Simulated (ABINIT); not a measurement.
# A GW chain in ABINIT: AlAs (F-43m), part 2 of 3

Aim: the G0W0 gap of AlAs (F-43m) on PBE with spin-orbit coupling, step by step.

ABINIT 10.8.3; PBE and many-body steps on it, plane waves. Known limits of the many-body steps: not at the basis limit; exchange with frozen shells missing; screening head approximate; coarse k mesh.

So far. Step 2 (Ground state): The gap is indirect, with the least direct gap 0.61 eV higher.

## Step 3: Bands along the symmetry lines

Level of this step: DFT, PBE with spin-orbit coupling, plane waves, norm-conserving pseudopotentials (ABINIT).

The cheap functional maps the bands first; the places of the edges decide which points the dearer methods must see.

run.abi

```
acell 3*1.0 Angstrom
rprim 
  0.000000000000 2.830400000000 2.830400000000
  2.830400000000 0.000000000000 2.830400000000
  2.830400000000 2.830400000000 -0.000000000000
ntypat 2
znucl 13 33
natom 2
typat 1 2
xred 
  0.000000000000 0.000000000000 0.000000000000
  0.250000000000 0.250000000000 0.250000000000
pp_dirpath "pseudos"
pseudos "Al.upf, As.upf"
ecut 38
nspinor 2
iscf -2
irdden 1
kptopt 0
nkpt 26
kpt 
  0.00000000 0.00000000 0.00000000
  -0.12500000 -0.12500000 0.00000000
  -0.25000000 -0.25000000 0.00000000
  -0.37500000 -0.37500000 0.00000000
  -0.50000000 -0.50000000 0.00000000
  -0.46875000 -0.46875000 0.06250000
  -0.43750000 -0.43750000 0.12500000
  -0.40625000 -0.40625000 0.18750000
  -0.37500000 -0.37500000 0.25000000
  -0.37500000 0.00000000 0.37500000
  -0.28125000 0.00000000 0.28125000
  -0.18750000 0.00000000 0.18750000
  -0.09375000 0.00000000 0.09375000
  0.00000000 0.00000000 0.00000000
  0.00000000 0.00000000 0.12500000
  0.00000000 0.00000000 0.25000000
  0.00000000 0.00000000 0.37500000
  -0.00000000 -0.00000000 0.50000000
  -0.12500000 -0.06250000 0.43750000
  -0.25000000 -0.12500000 0.37500000
  -0.37500000 -0.18750000 0.31250000
  -0.50000000 -0.25000000 0.25000000
  -0.50000000 -0.31250000 0.18750000
  -0.50000000 -0.37500000 0.12500000
  -0.50000000 -0.43750000 0.06250000
  -0.50000000 -0.50000000 0.00000000
istwfk *1
nband 34
nbdbuf 6
tolwfr 1e-08
nstep 40
prtwf 0
prtvol 0
indata_prefix "in"
outdata_prefix "out"
tmpdata_prefix "tmp"
```

Run with:

```console
$ OMP_NUM_THREADS=1 mpirun -n 4 abinit run.abi > log
```

Numbers of over 12 decimals in the logs are rounded to 6 here.

Log:

```text
.Version 10.8.3 of ABINIT. v10.8.2 released Aug 2026.

 Symmetries : space group F-4 3 m (#216); Bravais cF (face-center cubic)
[... echo of the input left out ...]
== DATASET  1 ==================================================================
-   mpi_nproc: 4, omp_nthreads: 1 (-1 if OMP is not activated)

--- !DatasetInfo
iteration_state: {dtset: 1, }
dimensions: {natom: 2, nkpt: 26, mband: 34, nsppol: 1, nspinor: 2, nspden: 1, mpw: 3479, }
cutoff_energies: {ecut:  38.0, pawecutdg:  -1.0, }
electrons: {nelect:   1.80000000E+01, charge:   0.00000000E+00, occopt:   1.00000000E+00, tsmear:   1.00000000E-02, }

 Real(R)+Recip(G) space primitive vectors, cartesian coordinates (Bohr,Bohr^-1):
 R(1)=  0.0000000  5.3486808  5.3486808  G(1)= -0.0934810  0.0934810  0.0934810
 R(2)=  5.3486808  0.0000000  5.3486808  G(2)=  0.0934810 -0.0934810  0.0934810
 R(3)=  5.3486808  5.3486808  0.0000000  G(3)=  0.0934810  0.0934810 -0.0934810
 Unit cell volume ucvol=  3.0603426E+02 bohr^3
 Angles (23,13,12)=  6.00000000E+01  6.00000000E+01  6.00000000E+01 degrees

 getcut: wavevector=  0.0000  0.0000  0.0000  ngfft=  45  45  45
         ecut(hartree)=     38.000   => boxcut(ratio)=   2.09621

--- Pseudopotential description ------------------------------------------------
- Al Generated using ONCVPSP code by D. R. Hamann
- 13.00000   3.00000  180423                  znucl, zion, pspdat
12 -101130 2 -1 1876                          pspcod,pspxc,lmax,lloc,mmax
     nproj     2     3     2     0
     spin-orbit psp
        nprojso     4     3     0
  pspatm : epsatm=    4.08388406
         --- l  ekb(1:nproj) -->
             0    0.728459    5.126852
             1    7.297014    0.832643    0.000200
             2   -2.770545   -0.637717
  spin-orbit 1    0.234230   -0.014006    0.008835   -0.000023
  spin-orbit 2    0.000885   -0.000331    0.000127
 pspatm: atomic psp has been read  and splines computed

- As Generated using ONCVPSP code by D. R. Hamann
- 33.00000  15.00000  180423                  znucl, zion, pspdat
12 -101130 2 -1 1358                          pspcod,pspxc,lmax,lloc,mmax
     nproj     2     4     2     0
     spin-orbit psp
        nprojso     4     3     0
  pspatm : epsatm=   28.91507663
         --- l  ekb(1:nproj) -->
             0    0.789276    7.851985
             1    5.654615    1.089084    0.008635    0.000076
[...]
spin-orbit 1    0.424743   -0.229476    0.054968   -0.003028
  spin-orbit 2    0.015684    0.012181   -0.000064
 pspatm: atomic psp has been read  and splines computed

--------------------------------------------------------------------------------

================================================================================
 prteigrs : about to open file out_EIG
 Non-SCF case, kpt    1 (  0.00000  0.00000  0.00000), residuals and eigenvalues=
[...]
3.68E-05  1.96E-05
[...]
4.9836E-01  4.9836E-01  5.6991E-01  5.7028E-01
 Non-SCF case, kpt    3 ( -0.25000 -0.25000  0.00000), residuals and eigenvalues=
[...]
4.47E-05  1.17E-04
[...]
Non-SCF case, kpt   25 ( -0.50000 -0.43750  0.06250), residuals and eigenvalues=
[...]
Non-SCF case, kpt   26 ( -0.50000 -0.50000  0.00000), residuals and eigenvalues=
[...]
1.8409E-01  1.8409E-01  2.1588E-01  2.1588E-01  5.0803E-01  5.0803E-01
  5.1303E-01  5.1303E-01  5.6371E-01  5.6371E-01  5.9638E-01  5.9639E-01
[...]
--- !ResultsGS
iteration_state: {dtset: 1, }
comment   : Summary of ground state results
lattice_vectors:
- [  0.0000000,   5.3486808,   5.3486808, ]
- [  5.3486808,   0.0000000,   5.3486808, ]
- [  5.3486808,   5.3486808,  -0.0000000, ]
lattice_lengths: [   7.56418,    7.56418,    7.56418, ]
lattice_angles: [ 60.000,  60.000,  60.000, ] # degrees, (23, 13, 12)
lattice_volume:   3.0603426E+02
convergence: {deltae:  0.000E+00, res2:  0.000E+00, residm:  9.957E-09, diffor:  0.000E+00, }
etotal    :  -1.08393824E+02
entropy   :   0.00000000E+00
fermie    :   1.34949964E-01
cartesian_stress_tensor: null
pressure_GPa: null
xred      :
- [  0.0000E+00,   0.0000E+00,   0.0000E+00, Al]
- [  2.5000E-01,   2.5000E-01,   2.5000E-01, As]
cartesian_forces: null
force_length_stats: {min: null, max: null, mean: null, }

 Integrated electronic density in atomic spheres:
 ------------------------------------------------
 Atom  Sphere_radius  Integrated_density
[...]
================================================================================

 ----iterations are completed or convergence reached----

 Mean square residual over all n,k,spin=   48.654E-10; max=  99.565E-10
 reduced coordinates (array xred) for    2 atoms
       0.000000000000      0.000000000000      0.000000000000
       0.250000000000      0.250000000000      0.250000000000

 cartesian coordinates (angstrom) at end:
    1      0.000000     0.000000     0.000000
    2      1.415200     1.415200     1.415200
 length scales=  1.889726125908  1.889726125908  1.889726125908 bohr
              =  1.000000000000  1.000000000000  1.000000000000 angstroms
 prteigrs : about to open file out_EIG
 Eigenvalues (hartree) for nkpt=  26  k points:
 kpt#   1, nband= 34, wtk=  1.00000, kpt=  0.0000  0.0000  0.0000 (reduced coord)
[...]
kpt#   2, nband= 34, wtk=  1.00000, kpt= -0.1250 -0.1250  0.0000 (reduced coord)
[...]
kpt#   3, nband= 34, wtk=  1.00000, kpt= -0.2500 -0.2500  0.0000 (reduced coord)
[...]
kpt#  25, nband= 34, wtk=  1.00000, kpt= -0.5000 -0.4375  0.0625 (reduced coord)
[...]
0.63489    0.63507
 kpt#  26, nband= 34, wtk=  1.00000, kpt= -0.5000 -0.5000  0.0000 (reduced coord)
[...]
0.05375    0.05375    0.18409    0.18409    0.21588    0.21588    0.50803    0.50803
   0.51303    0.51303    0.56371    0.56371    0.59638    0.59639    0.59708    0.59711
   0.61189    0.61739

== END DATASET(S) ==============================================================
================================================================================

 -outvars: echo values of variables after computation  --------
            nband          34
             nkpt          26
          spgroup         216
 [... the other variables as echoed above ...]

 Calculation completed.
```

Elapsed: 42 s, on 4 MPI ranks of Arm Neoverse V2, shared host; peak memory 0.38 GiB.

This step gave:

```
gap                        : 1.337 eV
k of the valence top       : 0, 0, 0
k of the conduction bottom : -0.5, -0.5, 0
least direct gap           : 1.948 eV
```

The gap is 1.337 eV, as in the run before at this level.

The electronic bands at the labelled points (eV, zero at the top of the highest filled band):

| point | band 15 | band 16 | band 17 | band 18 | band 19 | band 20 | band 21 | band 22 |
| --- | --- | --- | --- | --- | --- | --- | --- | --- |
| Γ | 0.00 | 0.00 | 0.00 | 0.00 | 1.95 | 1.95 | 4.17 | 4.17 |
| X | -2.33 | -2.33 | -2.21 | -2.21 | 1.34 | 1.34 | 2.20 | 2.20 |
| U | -3.56 | -3.47 | -1.90 | -1.90 | 2.14 | 2.15 | 4.85 | 4.91 |
| jump to K | -3.56 | -3.47 | -1.90 | -1.90 | 2.14 | 2.15 | 4.85 | 4.91 |
| Γ | 0.00 | 0.00 | 0.00 | 0.00 | 1.95 | 1.95 | 4.17 | 4.17 |
| L | -1.01 | -1.01 | -0.84 | -0.84 | 2.04 | 2.04 | 4.58 | 4.58 |
| W | -3.35 | -3.22 | -2.92 | -2.91 | 4.23 | 4.23 | 5.49 | 5.60 |
| X | -2.33 | -2.33 | -2.21 | -2.21 | 1.34 | 1.34 | 2.20 | 2.20 |

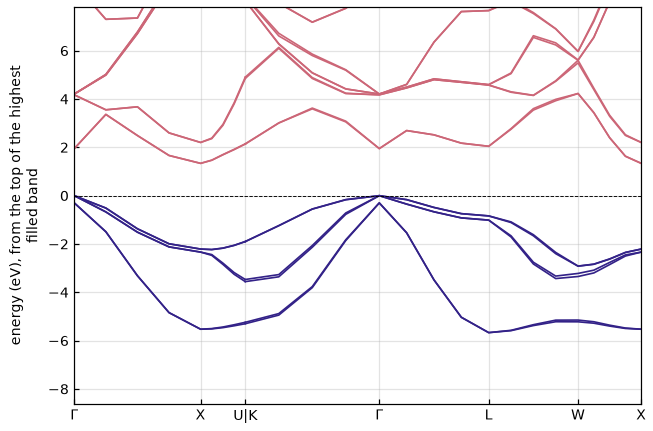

Electronic bands along the path; lines of filled and empty bands in two colours.

## Step 4: Empty states on the mesh, 4×4×4 mesh, 68 bands

The sums over transitions need many empty states on a uniform mesh; this step solves for them.

run.abi

```
acell 3*1.0 Angstrom
rprim 
  0.000000000000 2.830400000000 2.830400000000
  2.830400000000 0.000000000000 2.830400000000
  2.830400000000 2.830400000000 -0.000000000000
ntypat 2
znucl 13 33
natom 2
typat 1 2
xred 
  0.000000000000 0.000000000000 0.000000000000
  0.250000000000 0.250000000000 0.250000000000
pp_dirpath "pseudos"
pseudos "Al.upf, As.upf"
ecut 38
nspinor 2
ngkpt 4 4 4
nshiftk 1
shiftk 0 0 0
kptopt 1
chksymbreak 0
iscf -2
irdden 1
istwfk *1
nband 68
nbdbuf 6
tolwfr 1e-09
nstep 60
prtvol 0
indata_prefix "in"
outdata_prefix "out"
tmpdata_prefix "tmp"
```

Log:

```text
.Version 10.8.3 of ABINIT. v10.8.2 released Aug 2026.

 Symmetries : space group F-4 3 m (#216); Bravais cF (face-center cubic)
[... echo of the input left out ...]
== DATASET  1 ==================================================================
-   mpi_nproc: 4, omp_nthreads: 1 (-1 if OMP is not activated)

--- !DatasetInfo
iteration_state: {dtset: 1, }
dimensions: {natom: 2, nkpt: 8, mband: 68, nsppol: 1, nspinor: 2, nspden: 1, mpw: 3479, }
cutoff_energies: {ecut:  38.0, pawecutdg:  -1.0, }
electrons: {nelect:   1.80000000E+01, charge:   0.00000000E+00, occopt:   1.00000000E+00, tsmear:   1.00000000E-02, }

 Real(R)+Recip(G) space primitive vectors, cartesian coordinates (Bohr,Bohr^-1):
 R(1)=  0.0000000  5.3486808  5.3486808  G(1)= -0.0934810  0.0934810  0.0934810
 R(2)=  5.3486808  0.0000000  5.3486808  G(2)=  0.0934810 -0.0934810  0.0934810
 R(3)=  5.3486808  5.3486808  0.0000000  G(3)=  0.0934810  0.0934810 -0.0934810
 Unit cell volume ucvol=  3.0603426E+02 bohr^3
 Angles (23,13,12)=  6.00000000E+01  6.00000000E+01  6.00000000E+01 degrees

 getcut: wavevector=  0.0000  0.0000  0.0000  ngfft=  45  45  45
         ecut(hartree)=     38.000   => boxcut(ratio)=   2.09621

--- Pseudopotential description ------------------------------------------------
- Al Generated using ONCVPSP code by D. R. Hamann
- 13.00000   3.00000  180423                  znucl, zion, pspdat
12 -101130 2 -1 1876                          pspcod,pspxc,lmax,lloc,mmax
     nproj     2     3     2     0
     spin-orbit psp
        nprojso     4     3     0
  pspatm : epsatm=    4.08388406
         --- l  ekb(1:nproj) -->
             0    0.728459    5.126852
             1    7.297014    0.832643    0.000200
             2   -2.770545   -0.637717
  spin-orbit 1    0.234230   -0.014006    0.008835   -0.000023
  spin-orbit 2    0.000885   -0.000331    0.000127
 pspatm: atomic psp has been read  and splines computed

- As Generated using ONCVPSP code by D. R. Hamann
- 33.00000  15.00000  180423                  znucl, zion, pspdat
12 -101130 2 -1 1358                          pspcod,pspxc,lmax,lloc,mmax
     nproj     2     4     2     0
     spin-orbit psp
        nprojso     4     3     0
  pspatm : epsatm=   28.91507663
         --- l  ekb(1:nproj) -->
             0    0.789276    7.851985
             1    5.654615    1.089084    0.008635    0.000076
[...]
spin-orbit 1    0.424743   -0.229476    0.054968   -0.003028
  spin-orbit 2    0.015684    0.012181   -0.000064
 pspatm: atomic psp has been read  and splines computed

--------------------------------------------------------------------------------

================================================================================
 prteigrs : about to open file out_EIG
 Non-SCF case, kpt    1 (  0.00000  0.00000  0.00000), residuals and eigenvalues=
  2.77E-10  2.86E-10  3.42E-10  4.25E-10  2.15E-10  8.10E-10  3.14E-10  3.84E-10
  6.33E-10  8.88E-10  1.86E-10  6.04E-10  1.88E-10  3.63E-10  2.30E-10  5.00E-10
  6.37E-10  8.70E-10  1.72E-10  3.27E-10  2.72E-10  5.32E-10  2.64E-10  3.40E-10
[...]
3.80E-05  7.38E-05  4.07E-05  3.30E-04
 -1.1500E+00 -1.1500E+00 -1.1500E+00 -1.1500E+00 -1.1234E+00 -1.1234E+00
 -1.1232E+00 -1.1232E+00 -1.1232E+00 -1.1232E+00 -3.0484E-01 -3.0484E-01
  1.2396E-01  1.2396E-01  1.3495E-01  1.3495E-01  1.3495E-01  1.3495E-01
[...]
1.0909E+00  1.0909E+00  1.1434E+00  1.1434E+00  1.1434E+00  1.1434E+00
  1.1434E+00  1.1434E+00  1.4434E+00  1.4436E+00  1.4692E+00  1.4694E+00
  1.4697E+00  1.4704E+00
 prteigrs : prtvol=0 or 1, do not print more k-points.

--- !ResultsGS
iteration_state: {dtset: 1, }
comment   : Summary of ground state results
lattice_vectors:
- [  0.0000000,   5.3486808,   5.3486808, ]
- [  5.3486808,   0.0000000,   5.3486808, ]
- [  5.3486808,   5.3486808,  -0.0000000, ]
lattice_lengths: [   7.56418,    7.56418,    7.56418, ]
lattice_angles: [ 60.000,  60.000,  60.000, ] # degrees, (23, 13, 12)
lattice_volume:   3.0603426E+02
convergence: {deltae:  0.000E+00, res2:  0.000E+00, residm:  9.930E-10, diffor:  0.000E+00, }
etotal    :  -1.08393824E+02
entropy   :   0.00000000E+00
fermie    :   1.34949964E-01
cartesian_stress_tensor: null
pressure_GPa: null
xred      :
- [  0.0000E+00,   0.0000E+00,   0.0000E+00, Al]
- [  2.5000E-01,   2.5000E-01,   2.5000E-01, As]
cartesian_forces: null
force_length_stats: {min: null, max: null, mean: null, }

 Integrated electronic density in atomic spheres:
 ------------------------------------------------
 Atom  Sphere_radius  Integrated_density
[...]
================================================================================

 ----iterations are completed or convergence reached----

 Mean square residual over all n,k,spin=   50.826E-11; max=  99.299E-11
 reduced coordinates (array xred) for    2 atoms
       0.000000000000      0.000000000000      0.000000000000
       0.250000000000      0.250000000000      0.250000000000

 cartesian coordinates (angstrom) at end:
    1      0.000000     0.000000     0.000000
    2      1.415200     1.415200     1.415200
 length scales=  1.889726125908  1.889726125908  1.889726125908 bohr
              =  1.000000000000  1.000000000000  1.000000000000 angstroms
 prteigrs : about to open file out_EIG
 Eigenvalues (hartree) for nkpt=   8  k points:
 kpt#   1, nband= 68, wtk=  0.01563, kpt=  0.0000  0.0000  0.0000 (reduced coord)
[...]
1.07577    1.07577    1.08367    1.08367    1.09089    1.09089    1.09089    1.09089
   1.14340    1.14340    1.14340    1.14340    1.14340    1.14340    1.44343    1.44357
   1.46921    1.46938    1.46970    1.47044
 prteigrs : prtvol=0 or 1, do not print more k-points.

== END DATASET(S) ==============================================================
================================================================================

 -outvars: echo values of variables after computation  --------
            nband          68
             nkpt           8
          spgroup         216
 [... the other variables as echoed above ...]

 Calculation completed.
```

Wall time 30 s (4 MPI ranks); peak memory 0.36 GiB.

This step gave:

* gap: 1.337 eV
* k of the valence top: 0, 0, 0
* k of the conduction bottom: 0.5, 0.5, 0
* least direct gap: 1.948 eV
* k points computed: 8
* lowest point of the top converged band, above the valence top: 26.72 eV

On this mesh the gap is 1.337 eV.

## Step 5: Screening, 4×4×4 mesh, 62 bands, screening to 98 eV

The RPA dielectric matrix is built and inverted for each q.

This step: RPA screening on PBE with spin-orbit coupling, plane waves, norm-conserving pseudopotentials.

Edit run.abi of step 4 so:

```diff
@@ -21,10 +21,11 @@
 chksymbreak 0
-iscf -2
-irdden 1
 istwfk *1
-nband 68
-nbdbuf 6
-tolwfr 1e-09
-nstep 60
-prtvol 0
+occopt 1
+irdwfk 1
+optdriver 3
+nband 62
+ecuteps 3.6
+inclvkb 0
+awtr 1
+symchi 1
 indata_prefix "in"
```

Log:

```text
.Version 10.8.3 of ABINIT. v10.8.2 released Aug 2026.

 Symmetries : space group F-4 3 m (#216); Bravais cF (face-center cubic)
[... echo of the input left out ...]
== DATASET  1 ==================================================================
-   mpi_nproc: 4, omp_nthreads: 1 (-1 if OMP is not activated)

--- !DatasetInfo
iteration_state: {dtset: 1, }
dimensions: {natom: 2, nkpt: 8, mband: 62, nsppol: 1, nspinor: 2, nspden: 1, mpw: 3479, }
cutoff_energies: {ecut:  38.0, pawecutdg:  -1.0, }
electrons: {nelect:   1.80000000E+01, charge:   0.00000000E+00, occopt:   1.00000000E+00, tsmear:   1.00000000E-02, }

 SCREENING: Calculation of the susceptibility and dielectric matrices

 Based on a program developped by R.W. Godby, V. Olevano, G. Onida, and L. Reining.
 Incorporated in ABINIT by V. Olevano, G.-M. Rignanese, and M. Torrent.
.Using double precision arithmetic ; gwpc =  8

[... cell and pseudopotentials left out ...]
--------------------------------------------------------------------------------

 ==== K-mesh for the wavefunctions ====
 Number of points in the irreducible wedge :     8
[... list of points left out ...]
 Together with 24 symmetry operations and time-reversal symmetry
 yields    64 points in the full Brillouin Zone.

 ==== Q-mesh for the screening function ====
 Number of points in the irreducible wedge :     8
[... list of points left out ...]
 Together with 24 symmetry operations and time-reversal symmetry
 yields    64 points in the full Brillouin Zone.

 setmesh: FFT mesh size selected  =    27x   27x   27
          total number of points  =        19683

 vcoul_init : cutoff-mode = AUXILIARY_FUNCTION
 q-points for optical limit:   1
     1)      0.000010    0.000020    0.000030

- screening: taking advantage of time-reversal symmetry
- Maximum band index for partially occupied states nbvw = 18
- Remaining bands to be divided among processors   nbcw = 44
- Number of bands treated by each node ~11

 Number of electrons calculated from density =   18.0000; Expected =   18.0000
 average of density, n =  0.058817
 r_s =    1.5952
 omega_plasma =   23.3941 [eV]

 calculating chi0 at frequencies [eV] :
  1    0.000000E+00    0.000000E+00
  2    0.000000E+00    2.339413E+01

--------------------------------------------------------------------------------
  q-point number  1        q = ( 0.000000, 0.000000, 0.000000) [r.l.u.]
--------------------------------------------------------------------------------
[... chi0 elements left out ...]
 For q-point:  0.000010 0.000020 0.000030
  dielectric constant =  13.8591
  dielectric constant without local fields =  15.6230

  Average fulfillment of the sum rule on Im[epsilon] for q-point    1 :     31.53  [%]
[... wings left out ...]
  q-point number  2        q = ( 0.250000, 0.000000, 0.000000) [r.l.u.]
--------------------------------------------------------------------------------
[... chi0 elements left out ...]
  Average fulfillment of the sum rule on Im[epsilon] for q-point    2 :     45.29  [%]

 [... 6 further q-points ...]
```

Wall time 28 s (4 MPI ranks); peak memory 0.96 GiB.

Numbers from this step:

- ε∞ with local fields, on this mesh, along the program's q direction: 13.86
- the same without local fields: 15.62
- plasma frequency: 23.39 eV
- plane waves in the screening matrix: 113

Local fields lower ε∞ by 11 %. On a Γ-centred mesh this coarse the value itself is usually too large, while a short band sum pulls it down.

(Part 2 of 3 ends here.)

[Paths, hosts, dates, memory and timing lines, banners, echoed tables and standing remarks are left out of the program output.]

[Logs are printed without paths, hosts, clocks, repeated set-up lines and the standing remarks that a program may print on its own settings, such as how far it seeks lower states.]

[Runs of the session that timed out or met a known fault of the program may be left out.]

[Hosts, paths, dates, database ids (printed as entryN), source tags and the programs' standing remarks are cut or masked in the printed files.]

[G0W0 gaps are taken among the corrected bands and points alone; a level outside them can change the order at an edge.]

[Where the unnamed code stands beside ABINIT at settings called matched, ABINIT's density can come from a denser mesh and the files from another edition; pairs whose starting gaps differed by over 0.03 eV were left out, so agreement reads better than it is.]
